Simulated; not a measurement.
# Si: the cost of one run

Computed with an electronic-structure code (DFT PBE, scalar-relativistic, plane waves, PAW, unless a step's input says otherwise).

1 further run of the same task is left out (set aside as unsound or not needed).

## Step 1: Starting point

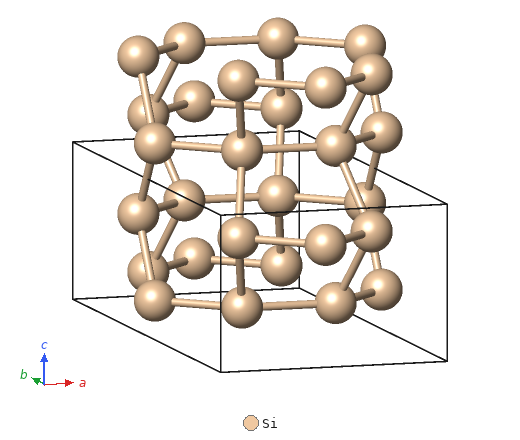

Start, viewed slightly off an axis; silicon light orange. 1×1×2 cells are drawn. The cell drawn here is the conventional one.

As a file:

```
CELL_PARAMETERS angstrom
2.87212 -5.98273 0.00000
2.87212 5.98273 0.00000
0.00000 0.00000 3.84691
ATOMIC_POSITIONS crystal
Si 0.01112 0.40148 0.75000
Si 0.40148 0.01112 0.25000
Si 0.59852 0.98888 0.75000
Si 0.98888 0.59852 0.25000
Si 0.44398 0.55602 0.75000
Si 0.55602 0.44398 0.25000
```

It is the end of an earlier relaxation with the same method, from a generated guess; it needn't be the stable form of this composition. At a tolerance of 0.02 Å it has space group Cmcm (No. 63); it has 22.03 Å³/atom, an uncorrected energy of +0.09 eV/atom over the standard state.

## Step 2: Bands, states and charges

Input file input.yaml:

```yaml
crystal:
  lattice:
    - [2.8721157772, -5.9827265663, 0.0]
    - [2.8721157772, 5.9827265663, 0.0]
    - [0.0, 0.0, 3.8469108383]
  atoms:
    - { symbol: Si, position: [0.0111197243, 0.4014817958, 0.75] }
    - { symbol: Si, position: [0.4014817958, 0.0111197243, 0.25] }
    - { symbol: Si, position: [0.5985182042, 0.9888802757, 0.75] }
    - { symbol: Si, position: [0.9888802757, 0.5985182042, 0.25] }
    - { symbol: Si, position: [0.4439771201, 0.5560228799, 0.75] }
    - { symbol: Si, position: [0.5560228799, 0.4439771201, 0.25] }
basis:
  ecutwfc: 420
kpoints:
  mp_grid: { grid: [8, 8, 10] }
  band_path:
    path:
      - [[0.0, 0.0, 0.0], [-0.5, 0.5, 0.0], [-0.30761633, 0.69238367, 0.0]]
      - [[0.30761633, 0.30761633, 0.0], [0.0, 0.0, 0.0], [0.0, 0.0, 0.5], [0.30761633, 0.30761633, 0.5]]
      - [[-0.30761633, 0.69238367, 0.5], [-0.5, 0.5, 0.5], [-0.5, 0.5, 0.0]]
      - [[0.0, 0.0, 0.0], [0.0, 0.5, 0.0], [0.0, 0.5, 0.5], [0.0, 0.0, 0.5], [-0.5, 0.5, 0.5]]
    npoints: 14
hamiltonian:
  xc: pbe
scf:
  occupations: { method: gaussian, width: 0.02 }
  n_extra_bands: 15
output:
  forces: true
  stress: true
  eigenvalues: true
  populations: true
  dos: { projected: true, de: 0.02, nscf_kmesh: { grid: [12, 12, 15] } }
  bader: true
```

Run with:

```console
dft run input.yaml --threads 1 --pin off --max-ram 2560MiB --backend cpu --events-out ev --progress --plain --runs-dir out
```

Q: Estimate wall time and peak memory on 1 thread of Arm Neoverse V2, shared host.

About 2.3 min, with a peak of 0.88 GiB.
